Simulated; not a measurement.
# Charge state 0 of Na_Al in AlN (P6_3mc), part 2 of 2

One charge state (0) of a substitutional impurity in AlN (P6_3mc), run in a cell of 72 host atoms with 1 Al taken out and 1 Na put in.

Plane-wave PAW DFT, r2SCAN; relaxation and single points of a defect supercell.

So far: The structure; Geometry, r2SCAN.

## (3) Single point on the relaxed structure

Level of this step: plane-wave PAW DFT, r2SCAN; single point of a neutral defect supercell on the structure relaxed with r2SCAN; PAW set soft_1.

Defect states can disperse in a cell of this size, so the energy is taken again at a 2×2×2 shifted mesh, on the relaxed structure. This run also reports how far each state near the gap is spread, and the spin density at the nuclei.

The sampling is now a 2×2×2 shifted mesh.

q0_M2.point/input.yaml

```yaml
crystal:
  checkpoint: "../q0_M2.relax.run"
  host: checkpoint
basis:
  ecutwfc: 500
  xc_grid: 2
hamiltonian:
  xc: r2scan
  pseudopotentials: { kind: paw, paw: { folder: soft_1 } }
kpoints:
  mp_grid: { grid: [2, 2, 2], shift: [0.5, 0.5, 0.5] }
magnetization:
  spin_polarized: true
  initial_magnetization: 2
  spin_locking: { lock_magnetization: hard }
scf:
  occupations: { method: fermi_dirac, width: 0.01 }
  max_iter: 60
output:
  forces: true
  eigenvalues: true
  charged_corrections:
    epsilon: [4.49, 4.49, 4.72]
    static_epsilon: [8.15, 8.15, 9.65]
    defect_position: [0.444444, 0.555556, 0.499602]
  eigenstates: { localisation: true }
  populations: true
  efg: {}
  band_densities: [{ bands: [v1, v1] }, { bands: [c1, c1] }]
  write_density: true
  write_potential: true
  volumetric_format: npy
  elf: true
checkpoint:
  read: "../q0_M2.relax.run"
  write: "../q0_M2.point.run"
  compress: false
  write_wavefunctions: false
  write_every: 100000
```

Command:

```
dft run input.yaml --threads 4 --pin off --max-ram 15073MiB --backend cpu --events-out ev --progress --plain --runs-dir out
```

Numbers of over 12 decimals in the logs are rounded to 6 here.

The log of the run:

```text
[...]
crystal.checkpoint: the structure is that of <dir>, a `relax` run, at its step 7: its result, under r2scan at a charge of 0 e; 72 atoms read, 0 with a starting moment; crystal.structure_sha256 for this input is
[...]
Crystal: 72 atoms, lattice volume = 748.907 Å³
Basis set: ecut = 500 eV, 18913 PW (Γ), exchange–correlation on 144×144×150 points (8 copies of the dense FFT grid, shifted against one another)
Bands: 220, of which v1, the nominal top of the filled ones, is band 147 counted from 1 (146 counted from 0)
Symmetry: 1 space group operations
[...]
k-points: 4 of 8 (time reversal used)
[...]
Stability of the state it starts from, as read at its close in the collinear treatment: not read, because the mixer in use, unlike msr1, does not test its closes by its own steps (another_mixer); its run was given moments
Starting moments: Σ|m| = 2 μB on 72 of 72 sites; this step starts from the density that it was given
[...]
SCF iter  16: F=-34366.234906 eV  HF=-34366.234906 eV  |F-HF|=3.33e-9  |Δ(HF+E_count)|=   4.57e-9  Δρ=7.23e-7 (↑4.30e-7 ↓7.23e-7)  dr2=7.22e-9  dr2_τ=1.01e-10  dr2_m=6.03e-10  M=2.000 μB ∫|m|=2.268 μB  ethr=8.73e-12  ⟨swp⟩=6.0  Hψ=7387  notcnv=0
SCF 1 converged in 16 iterations: F = -34366.234906 eV  dr2 = 7.22e-9
[...]
this state was not tested for a lower state beside it, because the mixer in use, unlike msr1, does not test its closes by its own steps (another_mixer; see scf.mixing.algorithm and scf.lower_state_search)
SCF converged after 16 iterations
Magnetization: 2.0000 μB (148.0000 up, 146.0000 down)
Absolute magnetization: 2.2718 μB (∫|ρ↑−ρ↓|, with the PAW one-centre terms)
[...]
Per-site moments (μB) at R_I (Å): [(1.1279771064610193e-5, 0.775007), (-0.00039352, 0.753848), (0.00393707, 0.775494), [... 69 left out ...]
Free energy (F): -34366.234906 eV
[...]
Internal energy: -34366.234904 eV  (E = F + TS)
E sigma→0 (E₀):  -34366.234905 eV
Entropy (-TS):   -0.000002 eV (-0.000 meV/atom)
Fermi energy:    7.552821 (↑ 9.618557, ↓ 7.552821) eV
[...]
--- Forces (eV/Å), atoms counted from 1 ---
  atom   1  Al     0.05859639    -0.02973013    -0.04366524
  atom   2  Al     0.16638464    -0.09355756     0.15004648
  [... 6 atoms left out ...]
  atom   9  Al     0.01472354     0.01021243    -0.18966264
  [... 1 atom left out ...]
  atom  11  N     -0.01476123     0.01710337    -0.06811197
  [... 1 atom left out ...]
  atom  13  Al     0.25098028     0.11301357     0.03445554
  [... 20 atoms left out ...]
  atom  34  Na     0.00595467    -0.00134930     0.05762047
  atom  35  N      0.04874563    -0.03759088     0.00343000
  atom  36  N     -0.05517910     0.03500326     0.08174906
  atom  37  Al    -0.18737377     0.11610884    -0.01082844
  [... 2 atoms left out ...]
  atom  40  N     -0.00339439    -0.01408879     0.02111362
  [... 2 atoms left out ...]
  atom  43  N     -0.02295073    -0.00300887    -0.07996452
  [... 1 atom left out ...]
  atom  45  Al     0.02799915    -0.26781041     0.03706702
  [... 27 atoms left out ...]
  max |Σ_I F_I| component: 9.63e-3 eV/Å
--- PAW observables at the nuclei: V_zz in 10²¹ V/m², potentials from the cell's mean, atoms counted from 1 ---
  [... 16 lines on atoms farther from the defect left out ...]
  atom   9  Al V_zz =    +0.565916   η = 0.4840   by run symmetry: allowed
            electrostatic potential = -1230.880880 V   contact ρ = 10108.176384 e/Å³   contact ρ_s (e/Å³): all electrons -0.086564, valence -0.083707
  [... 2 lines on atoms farther from the defect left out ...]
  atom  11  N  V_zz =    +3.890566   η = 0.0530   by run symmetry: allowed
[...]
atom  13  Al V_zz =    -1.012965   η = 0.9051   by run symmetry: allowed
[...]
atom  34  Na V_zz =    -0.314152   η = 0.9774   by run symmetry: allowed
[...]
atom  35  N  V_zz =    +5.988876   η = 0.0299   by run symmetry: allowed
[...]
atom  36  N  V_zz =    +0.259704   η = 0.0431   by run symmetry: allowed
[...]
atom  37  Al V_zz =    -1.030279   η = 0.6548   by run symmetry: allowed
[...]
atom  40  N  V_zz =    +2.684804   η = 0.0119   by run symmetry: allowed
[...]
atom  43  N  V_zz =    +4.102495   η = 0.0512   by run symmetry: allowed
[...]
atom  45  Al V_zz =    -1.021979   η = 0.8932   by run symmetry: allowed
[...]
--- Band table (eV; the first three rows and the last of 8) ---
[...]
[... further k-points left out ...]
--- Löwdin populations: 72 sites ---
  site symbol       q [e]    m [muB]
     0     Al      1.8615    -0.0003
     1     Al      1.8772    -0.0158
  [... 6 atoms left out ...]
     8     Al      1.8780    -0.0098
  [... 1 atom left out ...]
    10      N      5.9955     0.4116
  [... 1 atom left out ...]
    12     Al      1.8771    -0.0102
  [... 20 atoms left out ...]
    33     Na      8.1995    -0.0102
    34      N      5.9268     0.5583
    35      N      6.0548     0.0279
    36     Al      1.8788    -0.0105
  [... 2 atoms left out ...]
    39      N      6.0154     0.3233
  [... 2 atoms left out ...]
    42      N      5.9885     0.4267
  [... 1 atom left out ...]
    44     Al      1.8770    -0.0103
  [... 27 atoms left out ...]
  spilling = 0.008187 (of n_electrons = 294.000000)
--- Band densities, each state counted as filled ---
  window                                       electrons  max residual (eV)  cut levels
  bands: [v1, v1]                    1.000000 + 1.000000             1.5e-4           0
  bands: [c1, c1]                    1.000000 + 1.000000             1.6e-4           0
```

It took 4.5 min on 4 threads of Arm Neoverse V1, shared host; peak memory 4.6 GiB.

In the SCF lines HF is the Harris–Foulkes energy and dr2 the Hartree energy of the density residual, in eV; the loop may stop once dr2 is under the threshold and the program's other checks hold. Hψ counts applications of the Hamiltonian.

Under r2SCAN at a 2×2×2 shifted mesh the largest force component on this structure is 0.27 eV/Å, so it isn't at rest in these settings.

From eigenstates.tsv, first k-point; energies on the run's zero. The participation number counts the atoms that a state is spread over, of 72; bands count from 0.

```tsv
spin	band	energy (eV)	occupation	participation	largest share on	share
down	140	6.416	1.00	43.1	N52	0.04
down	141	6.432	1.00	38.3	N43	0.06
down	142	6.492	1.00	40.4	N39	0.05
down	143	6.553	1.00	40.9	N11	0.05
down	144	6.894	1.00	13.9	N43	0.13
down	145	7.210	1.00	7.3	N11	0.26
down	146	7.663	0.00	6.3	N40	0.33
down	147	7.810	0.00	4.6	N35	0.43
down	148	12.845	0.00	66.3	Al18	0.03
down	149	12.903	0.00	64.6	Al29	0.03
down	150	13.023	0.00	66.4	N72	0.03
up	142	6.356	1.00	27.1	N11	0.09
up	143	6.391	1.00	38.8	N11	0.05
up	144	6.461	1.00	38.8	N44	0.04
up	145	6.523	1.00	27.2	N35	0.10
up	146	6.574	1.00	27.7	N11	0.12
up	147	6.830	1.00	7.1	N40	0.34
up	148	12.829	0.00	66.8	Al18	0.03
up	149	12.878	0.00	64.2	Al29	0.03
up	150	12.992	0.00	66.4	N72	0.03
up	151	13.073	0.00	61.7	Al18	0.03
up	152	13.178	0.00	62.1	Al61	0.04
```

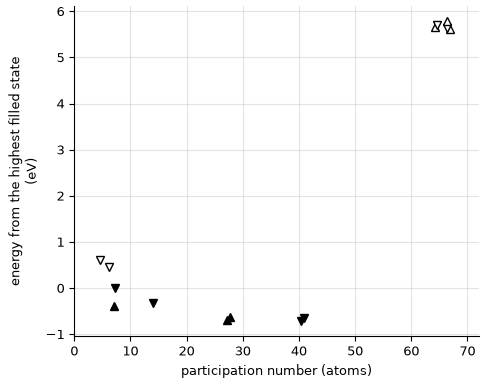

States next to the filling edge at the first k-point: energy against spread. Filled marks are occupied, open marks empty; triangles up and down are the spins.

Under r2SCAN at the first k-point of a 2×2×2 shifted mesh, the highest filled state is spin down, spread over 7 of 72 atoms, and the lowest empty one, 0.45 eV above it, is spin down, spread over 6 of 72 atoms.

Löwdin populations of the atoms near the centre, and their excess over far atoms of the same element, which can also hold differences between inequivalent host sites (the log counts sites from 0):

```tsv
atom	distance from the centre (Å)	electrons	excess
Na34	0.07	8.200	-
N40	2.15	6.015	-0.050
N11	2.17	5.995	-0.070
N43	2.17	5.988	-0.077
N35	2.19	5.927	-0.139
N36	3.05	6.055	-0.011
Al13	3.10	1.877	0.017
Al45	3.10	1.877	0.016
```

The largest moments in the atoms' spheres: N35 0.37, N43 0.28, N11 0.27, N40 0.22, N27 0.08, N59 0.08 μB.

Isotropic hyperfine couplings from the contact spin densities (Fermi contact term with core polarisation, no dipolar part), the largest:

```tsv
atom	isotope	distance from the centre (Å)	contact spin density (e/Å³)	A (MHz)
Al58	27Al	3.14	-0.146	-12.6
Al26	27Al	3.14	-0.145	-12.5
Al66	27Al	3.14	-0.129	-11.2
N35	14N	2.19	0.461	11.0
Al2	27Al	3.13	-0.126	-10.9
Al42	27Al	3.13	-0.114	-9.8
Al33	27Al	3.14	-0.113	-9.7
Al10	27Al	3.13	-0.111	-9.6
Na34	23Na	0.07	-0.105	-9.2
N43	14N	2.17	0.337	8.1
```

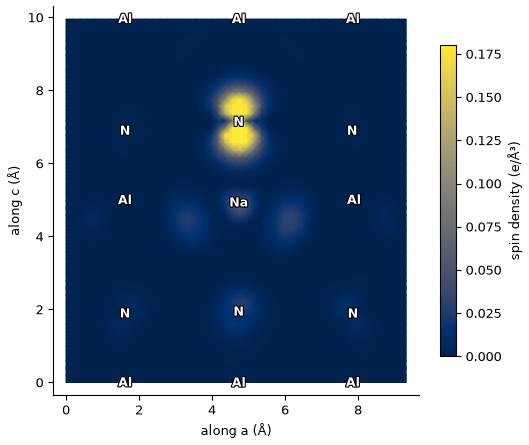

Spin density in the ac plane at fractional y = 0.556, through the centre, with atoms of Al and N and Na within 0.45 Å of it.

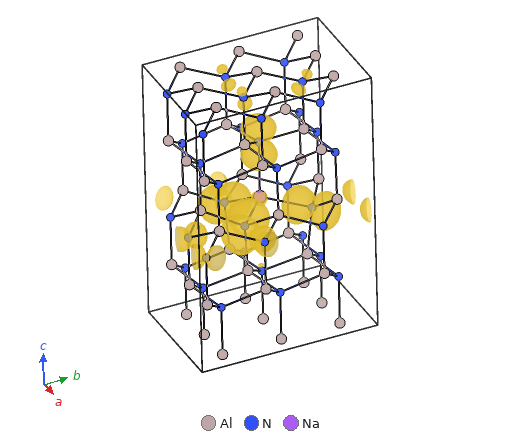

Surface of spin density = 0.028 e/Å³, which holds about 70 % of the integral of its size.

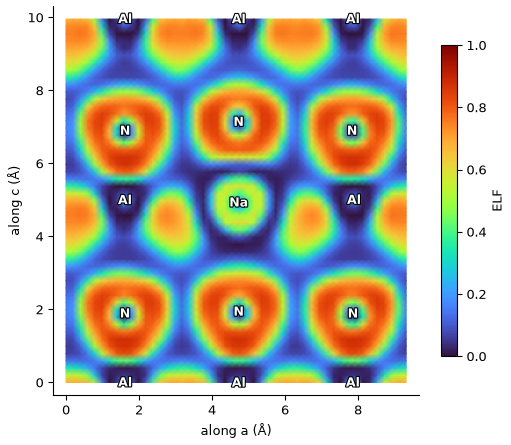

ELF in the ac plane at fractional y = 0.556, through the centre, with atoms of Al and N and Na within 0.45 Å of it. It is the smooth field of the valence electrons, not physical close to the nuclei.

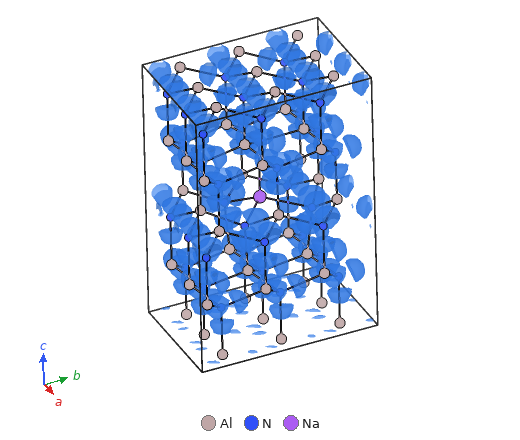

Surface of ELF = 0.83.

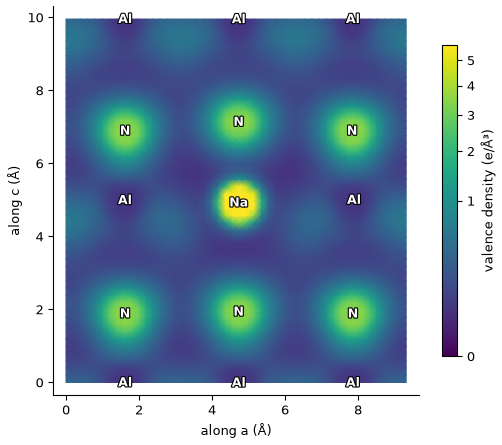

Valence density in the ac plane at fractional y = 0.556, through the centre, with atoms of Al and N and Na within 0.45 Å of it. It is the smooth field of the valence electrons, not physical close to the nuclei. The colour scale is stretched toward low values.

From the caveats of place-levels on the r2SCAN run of this state at a 2×2×2 shifted mesh, each cut to its opening words:

- charge 0 (2 μB): its displacements don't fall off away from the defect: farther atoms stand 0.011 Å off the host's places
- charge 0 (2 μB): flagged: stability check not made

## (4) Results

| Property | Result |
| --- | --- |
| charge | 0 |
| total moment | 2.00 μB, locked in the input |
| energy gained in the first finished relaxation of this state as set up | 4.58 eV, from the randomly displaced start |
| largest displacement from the ideal sites | 0.30 Å |
| neighbours of Na34 | N 2.16, N 2.16, N 2.16, N 2.21, N 2.99, Al 3.06, Al 3.06, Al 3.07 Å |
| move of Na34 off its site | 0.06 Å |
| highest filled state at the first k-point | spin down, spread over 7 of 72 atoms |
| lowest empty state at the first k-point | 0.45 eV above it, spin down, spread over 6 of 72 atoms |
| largest moment in an atom's sphere | 0.37 μB on N35 |

**Reading.** At charge 0 the cell relaxes by 4.58 eV from its start (a figure that depends in part on that start) in its first finished relaxation; after the last one (r2SCAN) atoms stand up to 0.30 Å from the ideal sites; at the first k-point the highest filled state is spread over 7 of 72 atoms and the lowest empty one lies 0.45 eV above it. place-levels (r2SCAN) holds charge 0 at 2 μB (lowest) and 0 μB (0.51 eV over the lowest), and puts (+1/0) at 0.30 eV and (0/−1) at 1.07 eV above the valence top, with a gap of 4.88 eV. The energy fell by 4.583 eV from the randomly displaced start; against the sites as typed, N35 ends farthest off, by 0.30 Å, once the mean shift is taken out. What this leaves open: r2SCAN makes the gap too small and tends to spread out bound carriers; force components of up to 0.27 eV/Å remain in a run at the final settings.

[Logs are printed without paths, hosts, clocks, repeated set-up lines and the standing remarks that a program may print on its own settings, such as how far it seeks lower states.]

[Hosts, paths, dates, database ids (printed as entryN), source tags and the programs' standing remarks are cut or masked in the printed files.]

[A defect's name tells the site on which it was built; relaxed atoms can leave that site.]

[For some hosts the program warned that the k-mesh of the response run may be too coarse for force constants and the static dielectric constant; such warnings are not shown here.]
